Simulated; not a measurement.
**Ta2C: single points about a listed cell**

How do energy, forces, pressure and gap of Ta2C change under moves of single atoms, random distortions, further strains and shifts, swapped elements, distortions that keep the symmetry? Each case is one self-consistent run.

Computed with an electronic-structure code (DFT PBEsol, scalar-relativistic, plane waves, PAW, unless a step's input says otherwise).

1 further run of the same task is left out (set aside as unsound or not needed).

### Step 1. The system as given

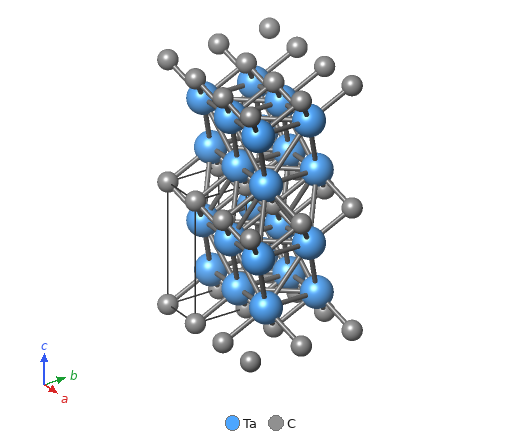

The starting structure, seen slightly off an axis (tantalum blue, carbon grey). 3×2×2 cells are drawn. Atoms on the faces are drawn again on the opposite ones.

Structure file:

```cif
data_structure
_symmetry_space_group_name_H-M 'P 1'
_symmetry_Int_Tables_number 1
_cell_length_a 3.1059
_cell_length_b 3.1059
_cell_length_c 4.9464
_cell_angle_alpha 90.000
_cell_angle_beta 90.000
_cell_angle_gamma 120.000
_cell_volume 41.32
loop_
_atom_site_label
_atom_site_type_symbol
_atom_site_fract_x
_atom_site_fract_y
_atom_site_fract_z
_atom_site_occupancy
Ta1 Ta 0.33333 0.66667 0.25201 1
Ta2 Ta 0.66667 0.33333 0.74799 1
C1 C 0.00000 0.00000 0.00000 1
```

The structure comes from the Crystallography Open Database.

### Step 2. A distortion that keeps the symmetry

The change: strain xx, yy, zz, yz, xz, xy = +3.5, +3.5, +5.0, +0.0, +0.0, +0.0 %; atoms moved by 0.06 Å root mean square, at most 0.07 Å.

The input, input.yaml:

```yaml
crystal:
  lattice:
    - [3.2136133729, 0.0, 0.0]
    - [-1.6068066865, 2.7830708189, 0.0]
    - [0.0, 0.0, 5.192137152]
  atoms:
    - { symbol: Ta, position: [0.3333333333, 0.6666666667, 0.2371538031] }
    - { symbol: Ta, position: [0.6666666667, 0.3333333333, 0.7628461969] }
    - { symbol: C, position: [0.0, 0.0, 0.0] }
basis:
  ecutwfc: 420
kpoints:
  mp_grid: { grid: [15, 15, 8] }
hamiltonian:
  xc: pbesol
scf:
  occupations: { method: gaussian, width: 0.1 }
output:
  forces: true
  stress: true
  eigenvalues: true
```

The program printed, shortened:

```text
Warning: RAYON_NUM_THREADS=1 ignored (pool sized by the plan → 1); use --threads N
[...]
Pseudopotentials: kind: paw
Pseudopotential: Ta, paw, valence charge 13, recommended cutoff 420 eV (normal), Ta.paw
Pseudopotential: C, paw, valence charge 4, recommended cutoff 420 eV (normal), C.paw
Functional definition: PBEsol
[...]
Crystal: 3 atoms, lattice volume = 46.437 Å³
Basis set: ecut = 420 eV, 941 PW (Γ), exchange–correlation on 48×48×72 points (8 copies of the dense FFT grid, shifted against one another)
Bands: 19, of which v1, the nominal top of the filled ones, is band 15 counted from 1 (14 counted from 0)
Symmetry: 12 space group operations
Space group: P-3m1 (ITA 164), of the structure as read, at distance tolerance 3.6e-5 Å
k-points: 192 of 1800
[...]
SCF iter   1: F=—  HF=-19861.138301 eV  |F-HF|=—  |Δ(HF+E_count)|=         —  Δρ=5.48e-3  dr2=1.58e-2  ethr=1.77e-3  ⟨swp⟩=5.0  Hψ=16403  notcnv=0
[...]
SCF iter   6: F=-19861.134789 eV  HF=-19861.134789 eV  |F-HF|=2.04e-9  |Δ(HF+E_count)|=   5.27e-8  Δρ=6.47e-6  dr2=1.24e-8  ethr=3.33e-10  ⟨swp⟩=5.5  Hψ=15960  notcnv=0
[...]
SCF converged after 6 iterations
Free energy (F): -19861.134789 eV
[...]
E sigma→0 (E₀):  -19861.132295 eV
Entropy (-TS):   -0.004990 eV (-1.663 meV/atom)
Fermi energy:    16.029542 eV
[...]
--- Forces (eV/Å), atoms counted from 1 ---
  atom   1  Ta    -0.00000000    -0.00000000     0.64399377
  atom   2  Ta     0.00000000     0.00000000    -0.64399377
  atom   3  C      0.00000000     0.00000000     0.00000000
[...]
--- Stress (GPa, compression-positive) ---
      -23.102419       0.000000      -0.000000
        0.000000     -23.102419       0.000000
       -0.000000       0.000000     -24.545653
  P = ⅓ Tr σ = -23.5835 GPa (-235.835 kbar)
--- Band table (eV; the first three rows and the last of 192) ---
  k-point 0: bands = ["-52.0819", "-52.0407", "-18.8571", "-18.3931", "-18.3931", "-18.3162", "-18.3162", "-18.2619", "3.4405", "9.5428", "12.3352", "12.3352", "13.0369", "16.0155", "16.3075", "16.3075", "17.1744", "17.1744", "18.5092"]
[...]
```

It took 3.7 s on 1 thread of an x86-64 CPU, shared host; peak memory 0.48 GiB.

### Step 3. A change within the space group

The change: strain xx, yy, zz, yz, xz, xy = +2.6, +2.6, +5.6, +0.0, +0.0, +0.0 %; atoms moved by 0.10 Å root mean square, at most 0.12 Å.

The input, input.yaml:

```yaml
crystal:
  lattice:
    - [3.1854428532, 0.0, 0.0]
    - [-1.5927214266, 2.7586744332, 0.0]
    - [0.0, 0.0, 5.221469304]
  atoms:
    - { symbol: Ta, position: [0.3333333333, 0.6666666667, 0.2272496719] }
    - { symbol: Ta, position: [0.6666666667, 0.3333333333, 0.7727503281] }
    - { symbol: C, position: [0.0, 0.0, 0.0] }
basis:
  ecutwfc: 420
kpoints:
  mp_grid: { grid: [15, 15, 8] }
hamiltonian:
  xc: pbesol
scf:
  occupations: { method: gaussian, width: 0.1 }
output:
  forces: true
  stress: true
  eigenvalues: true
```

The program printed, shortened:

```text
Warning: RAYON_NUM_THREADS=1 ignored (pool sized by the plan → 1); use --threads N
[...]
[... 4 set-up lines as earlier in the session ...]
[...]
Crystal: 3 atoms, lattice volume = 45.884 Å³
Basis set: ecut = 420 eV, 893 PW (Γ), exchange–correlation on 48×48×72 points (8 copies of the dense FFT grid, shifted against one another)
Bands: 19, of which v1, the nominal top of the filled ones, is band 15 counted from 1 (14 counted from 0)
[... 2 set-up lines as earlier in the session ...]
k-points: 192 of 1800
[...]
SCF iter   1: F=—  HF=-19861.077990 eV  |F-HF|=—  |Δ(HF+E_count)|=         —  Δρ=6.01e-3  dr2=1.97e-2  ethr=1.77e-3  ⟨swp⟩=5.2  Hψ=16737  notcnv=0
[...]
SCF iter   6: F=-19861.073521 eV  HF=-19861.073521 eV  |F-HF|=1.05e-9  |Δ(HF+E_count)|=   1.66e-9  Δρ=3.95e-6  dr2=4.73e-9  ethr=3.33e-10  ⟨swp⟩=5.7  Hψ=15968  notcnv=0
[...]
SCF converged after 6 iterations
Free energy (F): -19861.073521 eV
[...]
E sigma→0 (E₀):  -19861.071315 eV
Entropy (-TS):   -0.004411 eV (-1.470 meV/atom)
Fermi energy:    16.159960 eV
[...]
--- Forces (eV/Å), atoms counted from 1 ---
  atom   1  Ta     0.00000000    -0.00000000     1.79116701
  atom   2  Ta     0.00000000     0.00000000    -1.79116701
  atom   3  C      0.00000000     0.00000000     0.00000000
[...]
--- Stress (GPa, compression-positive) ---
      -15.383058       0.000000      -0.000000
        0.000000     -15.383058       0.000000
       -0.000000       0.000000     -17.866800
  P = ⅓ Tr σ = -16.2110 GPa (-162.110 kbar)
--- Band table (eV; the first three rows and the last of 192) ---
  k-point 0: bands = ["-51.8167", "-51.7652", "-18.6716", "-18.1331", "-18.1331", "-18.0432", "-18.0432", "-18.0043", "3.4536", "9.4789", "12.1422", "12.1422", "13.3185", "16.2384", "16.3095", "16.3095", "17.5449", "17.5449", "19.0091"]
[...]
```

Wall time 3.7 s (1 thread of an x86-64 CPU, shared host); peak memory 0.45 GiB.

### Step 4. Random moves and strain, cell strained

The change: strain xx, yy, zz, yz, xz, xy = +1.0, +1.7, +1.7, -0.1, +0.0, -0.4 %; atoms moved by 0.03 Å root mean square, at most 0.04 Å.

The input, input.yaml:

```yaml
crystal:
  lattice:
    - [3.1362764446, -0.0135417272, 0.0004658851]
    - [-1.5798657021, 2.7427703761, -0.0021964885]
    - [0.00074196, -0.003610872, 5.032368432]
  atoms:
    - { symbol: Ta, position: [0.3359219747, 0.6586883455, 0.2562757286] }
    - { symbol: Ta, position: [0.663938975, 0.332314666, 0.7432592868] }
    - { symbol: C, position: [0.0001390503, 0.0089969884, 0.0004649846] }
basis:
  ecutwfc: 420
kpoints:
  mp_grid: { grid: [14, 14, 8] }
hamiltonian:
  xc: pbesol
scf:
  occupations: { method: gaussian, width: 0.1 }
output:
  forces: true
  stress: true
  eigenvalues: true
```

The program printed:

```text
Warning: RAYON_NUM_THREADS=1 ignored (pool sized by the plan → 1); use --threads N
Engine: dft, x86_64-unknown-linux-gnu
[... 4 set-up lines as earlier in the session ...]
  exchange = pbesol_x
  correlation = pbesol_c
Crystal: 3 atoms, lattice volume = 43.181 Å³
Basis set: ecut = 420 eV, 841 PW (Γ), exchange–correlation on 48×48×72 points (8 copies of the dense FFT grid, shifted against one another)
Bands: 19, of which v1, the nominal top of the filled ones, is band 15 counted from 1 (14 counted from 0)
Symmetry: 1 space group operations
Space group: P1 (ITA 1), of the structure as read, at distance tolerance 3.5e-5 Å
k-points: 788 of 1568 (time reversal used)
Non-local potential: Ta, projectors of the file, l = 0: 3, l = 1: 2, l = 2: 2, l = 3: 1
Non-local potential: C, projectors of the file, l = 0: 2, l = 1: 2, l = 2: 1
PAW form: soft (Blöchl's): semilocal exchange-correlation on the pseudo side does not see the compensation charge
PAW frozen core: Ta, regenerated for the run's functional, and the local potential with it (the file was generated under x = pbe(κ = 0.804, μ = 0.2195149727645171), c = pbe(β = 0.06672455060314922))
PAW frozen core: C, regenerated for the run's functional, and the local potential with it (the file was generated under x = pbe(κ = 0.804, μ = 0.2195149727645171), c = pbe(β = 0.06672455060314922))
PAW one-centre angular grid: Ta, 590 points (default); XC on 64 Gauss nodes
PAW one-centre angular grid: C, 110 points (default); XC on 64 Gauss nodes
Initial density: superposition of atomic densities (neutral atoms: chi_scale 0, normalization atom), corrected by the library's trained network
Initial wavefunctions: pseudopotential atomic-orbital guess
Functional: x = pbesol(κ = 0.804, μ = 0.12345679012345678), c = pbesol(β = 0.046)
SCF iter   1: F=—  HF=-19861.523157 eV  |F-HF|=—  |Δ(HF+E_count)|=         —  Δρ=5.10e-3  dr2=9.76e-3  ethr=1.77e-3  ⟨swp⟩=5.1  Hψ=67022  notcnv=0
preconditioner: auto → Kerker (q_TF=auto, 2.568 Å⁻¹)  [metal: Δε(μ)=0.018 eV  Ē_g=6.845 eV  σ=0.100 eV  W_gap=0.10  n_scr=10 (ndim 8)  ℏωp=21.1 eV  f_vac=0.000  D(μ)=0.63/eV (n_scr^D=2)]
SCF iter   2: F=—  HF=-19861.521415 eV  |F-HF|=—  |Δ(HF+E_count)|=   1.74e-3  Δρ=3.02e-3  dr2=3.42e-3  ethr=3.25e-5  ⟨swp⟩=1.2  Hψ=21580  notcnv=0
SCF iter   3: F=—  HF=-19861.520682 eV  |F-HF|=—  |Δ(HF+E_count)|=   7.33e-4  Δρ=3.94e-4  dr2=1.00e-4  ethr=1.14e-5  ⟨swp⟩=2.1  Hψ=17651  notcnv=0
SCF iter   4: F=—  HF=-19861.520659 eV  |F-HF|=—  |Δ(HF+E_count)|=   2.32e-5  Δρ=1.32e-4  dr2=6.37e-6  ethr=3.33e-7  ⟨swp⟩=2.0  Hψ=18938  notcnv=0
SCF iter   5: F=—  HF=-19861.520658 eV  |F-HF|=—  |Δ(HF+E_count)|=   5.93e-7  Δρ=2.24e-5  dr2=2.59e-7  ethr=2.12e-8  ⟨swp⟩=2.0  Hψ=20518  notcnv=0
SCF iter   6: F=-19861.520658 eV  HF=-19861.520658 eV  |F-HF|=5.05e-9  |Δ(HF+E_count)|=   5.50e-8  Δρ=6.48e-6  dr2=1.44e-8  ethr=3.33e-10  ⟨swp⟩=5.4  Hψ=64525  notcnv=0
SCF 1 converged in 6 iterations: F = -19861.520658 eV  dr2 = 1.44e-8
SCF converged after 6 iterations
Free energy (F): -19861.520658 eV
Harris-Foulkes:  -19861.520658 eV  (|F-HF|=5.05e-9)
Internal energy: -19861.517529 eV  (E = F + TS)
E sigma→0 (E₀):  -19861.519093 eV
Entropy (-TS):   -0.003130 eV (-1.043 meV/atom)
Fermi energy:    17.498276 eV
--- Per-component energies (eV) ---
  E_band       = -221.203687
  E_kinetic    = 815.535802
  E_local      = -1230.245723  (includes V_loc(G=0)·N_el)
  E_nonlocal   = 59.010768
  E_hartree    = 418.365423
  E_xc         = -481.049921
  E_vxc        = -466.109665  (∫ρ·V_xc dr)
  E_paw        = -16639.383003  (= ΣΔE_a)
  E_vpaw       = -236.124377  (= ΣTr[D̂ρ^β])
  E_aug_tail   = 0.000295  (compensation charges beyond the density's cutoff)
  E_ewald      = -2804.199563
  E_core_change = 0.448393  (= ΣΔE_core)
  E_smearing   = -0.003130  (= −TS)
  E_closure    = -0.000000  (closes the sum)
  Σ components = -19861.520658   (vs F -19861.520658, Δ=0.00e0)
--- Forces (eV/Å), atoms counted from 1 ---
  atom   1  Ta    -0.25376351     0.36746739    -0.89446396
  atom   2  Ta    -0.04178247     0.18569759     0.95703403
  atom   3  C      0.29554539    -0.55316413    -0.06256698
  max |Σ_I F_I| component: 3.09e-6 eV/Å
--- Stress (GPa, compression-positive) ---
      -13.306173       1.046868      -0.820997
        1.046868     -15.255573       0.421088
       -0.820997       0.421088     -17.208322
  P = ⅓ Tr σ = -15.2567 GPa (-152.567 kbar)
--- Band table (eV; the first three rows and the last of 788) ---
  k-point 0: bands = ["-50.4498", "-50.3949", "-17.3242", "-16.7621", "-16.7428", "-16.6635", "-16.6481", "-16.5814", "4.7614", "10.9139", "14.1407", "14.2753", "14.3182", "17.4404", "17.8681", "18.0449", "18.5149", "18.6751", "19.5172"]
  k-point 1: bands = ["-50.4478", "-50.3970", "-17.2975", "-16.7585", "-16.7396", "-16.6668", "-16.6517", "-16.6113", "4.8213", "10.7784", "14.1133", "14.2346", "14.4305", "17.2668", "17.7494", "17.9256", "18.6307", "18.7869", "19.7701"]
  k-point 2: bands = ["-50.4421", "-50.4027", "-17.2208", "-16.7486", "-16.7305", "-16.6959", "-16.6761", "-16.6615", "4.9739", "10.4586", "14.0304", "14.1430", "14.7559", "16.8669", "17.4732", "17.6440", "19.0883", "19.2462", "20.2382"]
  k-point 787: bands = ["-50.3956", "-50.3903", "-17.3127", "-17.2968", "-16.8220", "-16.8130", "-16.7729", "-16.7711", "6.4007", "10.9394", "12.9792", "14.1511", "15.1321", "16.2598", "16.3766", "18.7640", "18.8951", "21.5720", "21.9779"]
```

Wall time 24 s (1 thread of an x86-64 CPU, shared host); peak memory 0.9 GiB.

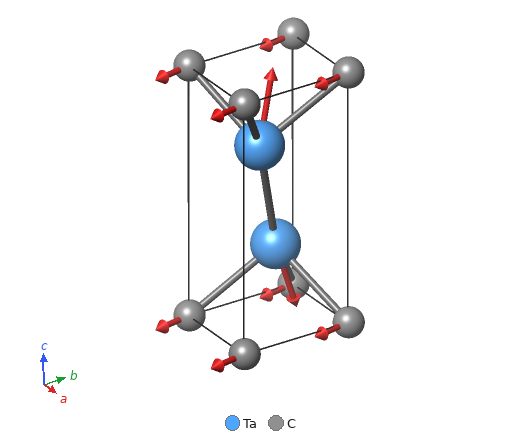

The distorted cell with the forces as red arrows; the longest stands for 1.00 eV/Å.

(Continued in part 2 of 2.)
